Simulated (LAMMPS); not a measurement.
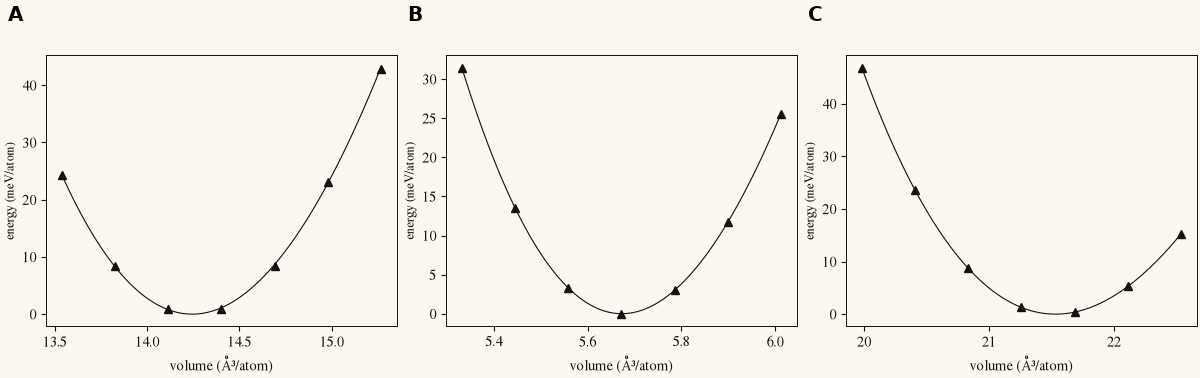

Each panel shows the energy against volume for one of these solids: C, P6_3/mmc (No. 194); Si, I4/mmm (No. 139); SiO₂, P4_12_12 (No. 92).

How it was computed, with LAMMPS 22 Jul 2025 update 4: interatomic potential or force field; energies at scaled volumes of the given cell, shape and fractions fixed unless a setting frees them, counted from the fit's minimum, third-order Birch-Murnaghan fit.

> Which panel belongs to which solid?

A is SiO₂ (energy from 0.88 meV/atom to 42.91 meV/atom, V0 14.24 Å³/atom, B0 207 GPa); B is C (energy from 0.00 meV/atom to 31.46 meV/atom, V0 5.673 Å³/atom, B0 444 GPa); C is Si (energy from 0.39 meV/atom to 46.81 meV/atom, V0 21.53 Å³/atom, B0 115 GPa).

For C, limits of the calculation: shape and atomic fractions are frozen while scaling, which makes layered, chain and framework solids too stiff.

For Si, limits of the calculation: shape and atomic fractions are frozen while scaling, which makes layered, chain and framework solids too stiff.

For SiO₂, limits of the calculation: shape and atomic fractions are frozen while scaling, which makes layered, chain and framework solids too stiff.

Run times: 3 timed runs behind this took 0.11 to 0.12 s of wall time each, on one thread of Arm Neoverse N1 or Intel Xeon Platinum 8259CL (Skylake/Cascade Lake). Launch command: `lmp -in in.lammps -log none -nocite`. The hosts were shared with other jobs.
